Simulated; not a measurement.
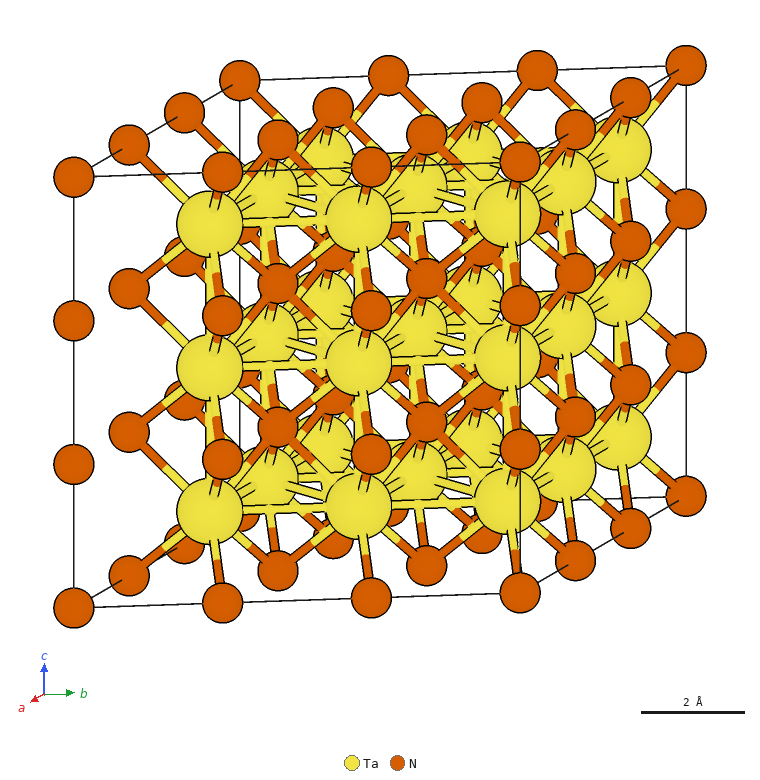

Figure 1. The structure as given in the input (ball-and-stick view of the cell of the calculation, seen slightly off an axis). Near neighbours in the crystal (not all of them lie inside the picture): Ta has 6 N at 2.23 Å and 8 Ta at 2.88 to 2.94 Å; N has 6 Ta at 2.23 Å.

**Single-point calculation of TaN (part 1 of 2)**

The run: single-point calculation of TaN (P-6m2, 54 atoms in the cell). Method and program: DFT PBE, scalar-relativistic, plane waves, PAW, no spin polarisation.

The structure derives from an entry of the Crystallography Open Database.

## The input
```yaml
crystal:
  lattice:
    - [8.814, 0.0, 0.0]
    - [-4.407, 7.633148, 0.0]
    - [0.0, 0.0, 8.649]
  atoms:
    - { symbol: Ta, position: [0.111111, 0.222222, 0.166667] }
    - { symbol: Ta, position: [0.111111, 0.222222, 0.5] }
    - { symbol: Ta, position: [0.111111, 0.222222, 0.833333] }
    - { symbol: Ta, position: [0.111111, 0.555556, 0.166667] }
    - { symbol: Ta, position: [0.111111, 0.555556, 0.5] }
    - { symbol: Ta, position: [0.111111, 0.555556, 0.833333] }
    - { symbol: Ta, position: [0.111111, 0.888889, 0.166667] }
    - { symbol: Ta, position: [0.111111, 0.888889, 0.5] }
    - { symbol: Ta, position: [0.111111, 0.888889, 0.833333] }
    - { symbol: Ta, position: [0.444444, 0.222222, 0.166667] }
    - { symbol: Ta, position: [0.444444, 0.222222, 0.5] }
    - { symbol: Ta, position: [0.444444, 0.222222, 0.833333] }
    - { symbol: Ta, position: [0.444444, 0.555556, 0.166667] }
    - { symbol: Ta, position: [0.444444, 0.555556, 0.5] }
    - { symbol: Ta, position: [0.444444, 0.555556, 0.833333] }
    - { symbol: Ta, position: [0.444444, 0.888889, 0.166667] }
    - { symbol: Ta, position: [0.444444, 0.888889, 0.5] }
    - { symbol: Ta, position: [0.444444, 0.888889, 0.833333] }
    - { symbol: Ta, position: [0.777778, 0.222222, 0.166667] }
    - { symbol: Ta, position: [0.777778, 0.222222, 0.5] }
    - { symbol: Ta, position: [0.777778, 0.222222, 0.833333] }
    - { symbol: Ta, position: [0.777778, 0.555556, 0.166667] }
    - { symbol: Ta, position: [0.777778, 0.555556, 0.5] }
    - { symbol: Ta, position: [0.777778, 0.555556, 0.833333] }
    - { symbol: Ta, position: [0.777778, 0.888889, 0.166667] }
    - { symbol: Ta, position: [0.777778, 0.888889, 0.5] }
    - { symbol: Ta, position: [0.777778, 0.888889, 0.833333] }
    - { symbol: "N", position: [0.0, 0.0, 0.0] }
    - { symbol: "N", position: [0.0, 0.0, 0.333333] }
    - { symbol: "N", position: [0.0, 0.0, 0.666667] }
    - { symbol: "N", position: [0.0, 0.333333, 0.0] }
    - { symbol: "N", position: [0.0, 0.333333, 0.333333] }
    - { symbol: "N", position: [0.0, 0.333333, 0.666667] }
    - { symbol: "N", position: [0.0, 0.666667, 0.0] }
    - { symbol: "N", position: [0.0, 0.666667, 0.333333] }
    - { symbol: "N", position: [0.0, 0.666667, 0.666667] }
    - { symbol: "N", position: [0.333333, 0.0, 0.0] }
    - { symbol: "N", position: [0.333333, 0.0, 0.333333] }
    - { symbol: "N", position: [0.333333, 0.0, 0.666667] }
    - { symbol: "N", position: [0.333333, 0.333333, 0.0] }
    - { symbol: "N", position: [0.333333, 0.333333, 0.333333] }
    - { symbol: "N", position: [0.333333, 0.333333, 0.666667] }
    - { symbol: "N", position: [0.333333, 0.666667, 0.0] }
    - { symbol: "N", position: [0.333333, 0.666667, 0.333333] }
    - { symbol: "N", position: [0.333333, 0.666667, 0.666667] }
    - { symbol: "N", position: [0.666667, 0.0, 0.0] }
    - { symbol: "N", position: [0.666667, 0.0, 0.333333] }
    - { symbol: "N", position: [0.666667, 0.0, 0.666667] }
    - { symbol: "N", position: [0.666667, 0.333333, 0.0] }
    - { symbol: "N", position: [0.666667, 0.333333, 0.333333] }
    - { symbol: "N", position: [0.666667, 0.333333, 0.666667] }
    - { symbol: "N", position: [0.666667, 0.666667, 0.0] }
    - { symbol: "N", position: [0.666667, 0.666667, 0.333333] }
    - { symbol: "N", position: [0.666667, 0.666667, 0.666667] }
basis:
  ecutwfc: 420
  fft_grid_basis: typed
kpoints:
  mp_grid: { grid: [3, 3, 2] }
hamiltonian:
  xc: pbe
  pseudopotentials: { kind: paw }
scf:
  occupations: { method: gaussian, width: 0.05 }
output:
  forces: true
  stress: false
  eigenvalues: true
  bader: false
  write_density: true
  volumetric_format: npy
```

Hardware: 8 threads of Intel Xeon Gold (Sapphire Rapids), 32 GiB of memory available, shared host.

Launched with:
```bash
dft run input.yaml --threads 8 --pin off --max-ram 16384MiB --backend cpu --events-out ev --progress --plain --runs-dir out
```

## Log
```
Warning: the atoms were moved onto the symmetric positions of the space group found under crystal.symmetry.tolerance 1.0e-5 (fractional; no operation is sought that the atoms, as they stand in a round, miss by more than twice it, and no atom is moved by as much as it), and the run uses the moved positions. Before a round's move an operation carried an atom to 1.18e-5 Å from where it should land, the largest such distance. Atom 12 (counting from 0) moved farthest, by 7.37e-6 Å; the longest move in fractions of the cell, of whichever atom, is 0.07 of the tolerance, in 1 round. To run the atoms as typed, lower crystal.symmetry.tolerance until the operations that they miss are no longer found, or set crystal.symmetry.detect: false (a key that needs symmetry detection or time reversal refuses this as the deck is read). The positions used, in the order of the run's atom list: position: [0.11111111111111106, 0.2222222222222222, 0.16666666666666666]; position: [0.11111111111111106, 0.2222222222222222, 0.5]; position: [0.11111111111111106, 0.2222222222222222, 0.8333333333333333]; position: [0.11111111111111106, 0.5555555555555556, 0.16666666666666666]; position: [0.11111111111111106, 0.5555555555555556, 0.5]; position: [0.11111111111111106, 0.5555555555555556, 0.8333333333333333]; position: [0.11111111111111106, 0.8888888888888888, 0.16666666666666666]; position: [0.11111111111111106, 0.8888888888888888, 0.5]; position: [0.11111111111111106, 0.8888888888888888, 0.8333333333333333]; position: [0.44444444444444436, 0.2222222222222222, 0.16666666666666666]; position: [0.44444444444444436, 0.2222222222222222, 0.5]; position: [0.44444444444444436, 0.2222222222222222, 0.8333333333333333]; position: [0.44444444444444436, 0.5555555555555556, 0.16666666666666666]; position: [0.44444444444444436, 0.5555555555555556, 0.5]; position: [0.44444444444444436, 0.5555555555555556, 0.8333333333333333]; position: [0.44444444444444436, 0.8888888888888888, 0.16666666666666666]; position: [0.44444444444444436, 0.8888888888888888, 0.5]; position: [0.44444444444444436, 0.8888888888888888, 0.8333333333333333]; position: [0.7777777777777777, 0.2222222222222222, 0.16666666666666666]; position: [0.7777777777777777, 0.2222222222222222, 0.5]; position: [0.7777777777777777, 0.2222222222222222, 0.8333333333333333]; position: [0.7777777777777777, 0.5555555555555556, 0.16666666666666666]; position: [0.7777777777777777, 0.5555555555555556, 0.5]; position: [0.7777777777777777, 0.5555555555555556, 0.8333333333333333]; position: [0.7777777777777777, 0.8888888888888888, 0.16666666666666666]; position: [0.7777777777777777, 0.8888888888888888, 0.5]; position: [0.7777777777777777, 0.8888888888888888, 0.8333333333333333]; position: [-4.918361659192119e-17, -3.583664050934936e-18, 0.0]; position: [-4.918361659192119e-17, -3.583664050934936e-18, 0.33333333333333337]; position: [-4.918361659192119e-17, -3.583664050934936e-18, 0.6666666666666666]; position: [-4.918361659192119e-17, 0.3333333333333333, 0.0]; position: [-4.918361659192119e-17, 0.3333333333333333, 0.33333333333333337]; position: [-4.918361659192119e-17, 0.3333333333333333, 0.6666666666666666]; position: [-4.918361659192119e-17, 0.6666666666666666, 0.0]; position: [-4.918361659192119e-17, 0.6666666666666666, 0.33333333333333337]; position: [-4.918361659192119e-17, 0.6666666666666666, 0.6666666666666666]; position: [0.33333333333333326, -3.583703755604339e-18, 0.0]; position: [0.33333333333333326, -3.583703755604339e-18, 0.33333333333333337]; position: [0.33333333333333326, -3.583703755604339e-18, 0.6666666666666666]; position: [0.33333333333333326, 0.3333333333333333, 0.0]; position: [0.33333333333333326, 0.3333333333333333, 0.33333333333333337]; position: [0.33333333333333326, 0.3333333333333333, 0.6666666666666666]; position: [0.33333333333333326, 0.6666666666666666, 0.0]; position: [0.33333333333333326, 0.6666666666666666, 0.33333333333333337]; position: [0.33333333333333326, 0.6666666666666666, 0.6666666666666666]; position: [0.6666666666666666, -3.5836839032696375e-18, 0.0]; position: [0.6666666666666666, -3.5836839032696375e-18, 0.33333333333333337]; position: [0.6666666666666666, -3.5836839032696375e-18, 0.6666666666666666]; position: [0.6666666666666666, 0.3333333333333333, 0.0]; position: [0.6666666666666666, 0.3333333333333333, 0.33333333333333337]; position: [0.6666666666666666, 0.3333333333333333, 0.6666666666666666]; position: [0.6666666666666666, 0.6666666666666666, 0.0]; position: [0.6666666666666666, 0.6666666666666666, 0.33333333333333337]; position: [0.6666666666666666, 0.6666666666666666, 0.6666666666666666]; The lattice was moved too: crystal.lattice keeps the space group found at crystal.symmetry.tolerance 1.0e-5 only nearly: the operation that it misses by the most changes a squared length by the fraction 2.07e-8. The run uses the lattice that is a stretch of the typed one, with no rotation, onto the one that keeps every operation to a double's rounding (on a very oblique basis the stretch itself rounds by more); the deck's lattice vector that moved farthest moved by 5.26e-8 Å. To run the lattice as typed, set crystal.symmetry.tolerance under 2.06e-8, the least fraction by which an operation that the lattice misses changes a squared length (the same key also sets how far an atom may lie from its image, so lowering it can lose operations that the atoms keep only within it), or set crystal.symmetry.detect: false, as for the atoms. crystal.lattice made exact, in Å and degrees: [[8.814000052564253, 0.0, 0.0], [-4.407000026282127, 7.633147954478021, 0.0], [0.0, 0.0, 8.649]]. Pasted over the deck's crystal.lattice, beside positions in fractional coordinates, it runs the same cell (given as lengths and angles, that cell in the form's own orientation, a rigid turn of the misfit's size from the one run here, for which a checkpoint.post_process_only pass over this run's state can be refused: where this run relaxes nothing, give such a pass this deck's own crystal.lattice, as typed; behind a relaxation, as crystal.lattice, the state's own cell, identity.cell in its checkpoint.json), and a matrix so pasted ends this notice, except on a very skew basis of the lattice, where the rounding of the pasted numbers themselves can read as a misfit: the cell is then moved again, and that move is told again. The lattice as run is in this notice's lattice.as_run_ang field (Run.prep()["deck_notices"] in Python, the deck_notice line of an events file, deck_notices of dft run --dry-run=json, or deck_notices in record.json in the deck's checkpoint.write directory).
Engine: dft, x86_64-unknown-linux-gnu
Pseudopotentials: kind: paw
Pseudopotential: Ta, paw, valence charge 13, recommended cutoff 420 eV (normal), Ta.paw
Pseudopotential: N, paw, valence charge 5, recommended cutoff 420 eV (normal), N.paw
Functional definition: PBE
  parameter kappa = 0.804
  parameter beta = 0.06672455060314922
  exchange = pbe_x(kappa = kappa, mu = beta*pi^2/3)
  correlation = pbe_c(beta = beta)
Crystal: 54 atoms, lattice volume = 581.892 Å³
Basis set: ecut = 420 eV, 11435 PW (Γ), exchange–correlation on 120×120×120 points (8 copies of the dense FFT grid, shifted against one another)
Bands: 297, of which v1, the nominal top of the filled ones, is band 243 counted from 1 (242 counted from 0)
Symmetry: 324 space group operations
Space group: P-6m2 (ITA 187), of the structure as read, at distance tolerance 8.3e-5 Å
k-points: 6 of 18 (time reversal used)
Non-local potential: Ta, projectors of the file, l = 0: 3, l = 1: 2, l = 2: 2, l = 3: 1
Non-local potential: N, projectors of the file, l = 0: 2, l = 1: 2, l = 2: 1
PAW form: soft (Blöchl's): semilocal exchange-correlation on the pseudo side does not see the compensation charge
PAW one-centre angular grid: Ta, 590 points (default); XC on 64 Gauss nodes
PAW one-centre angular grid: N, 110 points (default); XC on 64 Gauss nodes
Initial density: superposition of atomic densities (neutral atoms: chi_scale 0, normalization atom), corrected by the library's trained network
Initial wavefunctions: pseudopotential atomic-orbital guess
Functional: x = pbe(κ = 0.804, μ = 0.2195149727645171), c = pbe(β = 0.06672455060314922)
SCF iter   1: F=—  HF=-278600.173234 eV  |F-HF|=—  |Δ(HF+E_count)|=         —  Δρ=7.98e-3  dr2=1.67e-1  ethr=1.77e-3  ⟨swp⟩=5.8  Hψ=6586  notcnv=0  defer=113
preconditioner: auto → Resta (q_TF=auto, 2.648 Å⁻¹)  ε∞=7.7  [insulator: Δε(μ)=0.105 eV  Ē_g=9.756 eV  σ=0.050 eV  W_gap=0.73  n_scr=198 (ndim 8)  ℏωp=25.3 eV  f_vac=0.000  D(μ)=4.21/eV (n_scr^D=20)  ε∞_Penn≈7.7]
SCF iter   2: F=—  HF=-278600.193195 eV  |F-HF|=—  |Δ(HF+E_count)|=   2.00e-2  Δρ=4.51e-3  dr2=5.04e-2  ethr=3.44e-5  ⟨swp⟩=2.0  Hψ=2558  notcnv=0  defer=182
SCF iter   3: F=—  HF=-278600.209859 eV  |F-HF|=—  |Δ(HF+E_count)|=   1.67e-2  Δρ=1.48e-3  dr2=1.25e-2  ethr=1.04e-5  ⟨swp⟩=2.0  Hψ=2201  notcnv=0  defer=94
automatic band count: iteration 3 solves 281 bands in place of 297: the levels show a gap, and the empty bands left out lie too high to hold charge; the band table lists the bands solved (type scf.n_extra_bands for more)
SCF iter   4: F=—  HF=-278600.208002 eV  |F-HF|=—  |Δ(HF+E_count)|=   1.86e-3  Δρ=3.12e-4  dr2=3.14e-4  ethr=2.56e-6  ⟨swp⟩=2.0  Hψ=2304  notcnv=0  defer=94
SCF iter   5: F=—  HF=-278600.207946 eV  |F-HF|=—  |Δ(HF+E_count)|=   5.64e-5  Δρ=5.58e-5  dr2=1.52e-5  ethr=6.46e-8  ⟨swp⟩=2.0  Hψ=2073  notcnv=0  defer=94
SCF iter   6: F=—  HF=-278600.208777 eV  |F-HF|=—  |Δ(HF+E_count)|=   8.31e-4  Δρ=1.03e-5  dr2=5.18e-7  ethr=3.12e-9  ⟨swp⟩=2.0  Hψ=2316  notcnv=0  defer=94
SCF iter   7: F=-278600.208777 eV  HF=-278600.208777 eV  |F-HF|=5.36e-9  |Δ(HF+E_count)|=   9.84e-8  Δρ=1.58e-6  dr2=1.33e-8  ethr=2.06e-11  ⟨swp⟩=10.8  Hψ=7014  notcnv=0
SCF 1 converged in 7 iterations: F = -278600.208777 eV  dr2 = 1.33e-8
  greatest PAW one-centre occupation: 0.999 electrons in one spin orbital (limit 2), on the Ta atom at site 26 (counted from 0), in its partial waves of l = 0
SCF converged after 7 iterations
Free energy (F): -278600.208777 eV
Harris-Foulkes:  -278600.208777 eV  (|F-HF|=5.36e-9)
Internal energy: -278600.203643 eV  (E = F + TS)
E sigma→0 (E₀):  -278600.206210 eV
Entropy (-TS):   -0.005134 eV (-0.095 meV/atom)
Fermi energy:    20.457756 eV
--- Per-component energies (eV) ---
  E_band       = -1404.394842
  E_kinetic    = 13495.369186
  E_local      = -16284.431529  (includes V_loc(G=0)·N_el)
  E_nonlocal   = 1614.025197
  E_hartree    = 5492.720831
  E_xc         = -7563.543967
  E_vxc        = -7630.505975  (∫ρ·V_xc dr)
  E_paw        = -230155.724643  (= ΣΔE_a)
  E_vpaw       = -3584.294896  (= ΣTr[D̂ρ^β])
  E_aug_tail   = 0.005416  (compensation charges beyond the density's cutoff)
  E_ewald      = -45198.624135
  E_smearing   = -0.005134  (= −TS)
  E_closure    = 0.000000  (closes the sum)
  Σ components = -278600.208777   (vs F -278600.208777, Δ=0.00e0)
```

The run behind this (54 atoms in its input) took 7.2 s of wall time on 8 threads of Intel Xeon Gold 6455B (Sapphire Rapids). The machine was shared, so the time is rough. The program was a development build.
